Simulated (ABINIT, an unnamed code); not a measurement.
Two runs on ZnWO4 (P2/c).

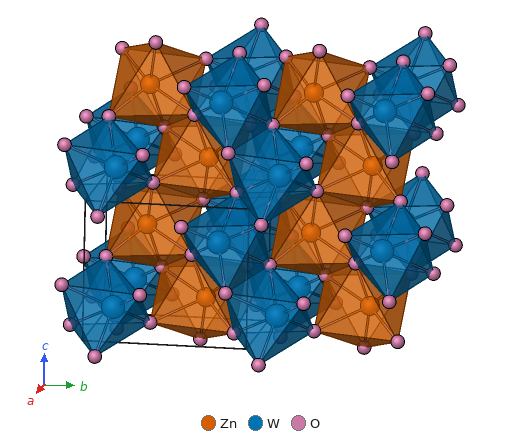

The structure (zinc orange, tungsten blue, oxygen pink). 1×2×2 cells are drawn. Some periodic images of atoms are drawn too.

```
Zn W O
1.0
     4.69860    0.00000    0.00000
     0.00000    5.72930    0.00000
    -0.05299    0.00000    4.93642
Zn W O
2 2 8
Direct
  0.50000 0.68400 0.25000
  0.50000 0.31600 0.75000
  0.00000 0.18258 0.25000
  0.00000 0.81742 0.75000
  0.21690 0.10510 0.93630
  0.78310 0.10510 0.56370
  0.78310 0.89490 0.06370
  0.21690 0.89490 0.43630
  0.25650 0.37770 0.39960
  0.74350 0.37770 0.10040
  0.74350 0.62230 0.60040
  0.25650 0.62230 0.89960
```

The cell and positions come from the Crystallography Open Database and are kept as given unless a step says otherwise. Spin-orbit coupling is left out unless a run names it.

The first (ABINIT, G0W0 on LDA, norm-conserving files, 4×2×2 mesh, 219 bands, screening to 141.5 eV, Godby-Needs plasmon pole) moved the gap on the mesh from 2.88 eV to 4.68 eV.

Q: What gap does the second give (unnamed code, G0W0 on LDA, PAW, 4×2×2 mesh, 211 bands, screening to 141.5 eV, contour deformation)?

4.52 eV, that is −0.16 eV from the first. The starting gaps already differ by −0.03 eV, and the corrections by −0.13 eV.

In the G0W0 run levels were corrected at 2 k points alone, so a gap called «on the mesh» is the least over those, and an edge elsewhere would be missed.

The 4×2×2 mesh is coarse for this cell (its supercell is 10 Å along the shortest edge). The RPA ε∞ on it, from the LDA start, is 5.05, 5.12 and 5.77; such meshes misread the long-range screening, most where the gap is narrow.

Wall times in the study that this comes from, which may hold more runs than are used here (LDA, ZnWO4, 12 atoms), on shared hosts:

| program | run | k-mesh | cutoff | bands | empty bands | screening cutoff | frequencies | hardware | wall time |
| --- | --- | --- | --- | --- | --- | --- | --- | --- | --- |
| unnamed code | G0W0 | 4×2×2 | 420 eV | – | 161 | 141.5 eV | contour deformation | 16 threads of Arm Neoverse N1 | 40 s |

Each time is that of one step. Some steps read the files of earlier runs, which need not all be listed here.

[Paths, hosts, dates, memory and timing lines, banners, echoed tables and standing remarks are left out of the program output.]

[Logs are printed without paths, hosts, clocks, repeated set-up lines and the standing remarks that a program may print on its own settings, such as how far it seeks lower states.]

[Runs of the session that timed out or met a known fault of the program may be left out.]

[Hosts, paths, dates, database ids (printed as entryN), source tags and the programs' standing remarks are cut or masked in the printed files.]

[G0W0 gaps are taken among the corrected bands and points alone; a level outside them can change the order at an edge.]

[Where the unnamed code stands beside ABINIT at settings called matched, ABINIT's density can come from a denser mesh and the files from another edition; pairs whose starting gaps differed by over 0.03 eV were left out, so agreement reads better than it is.]
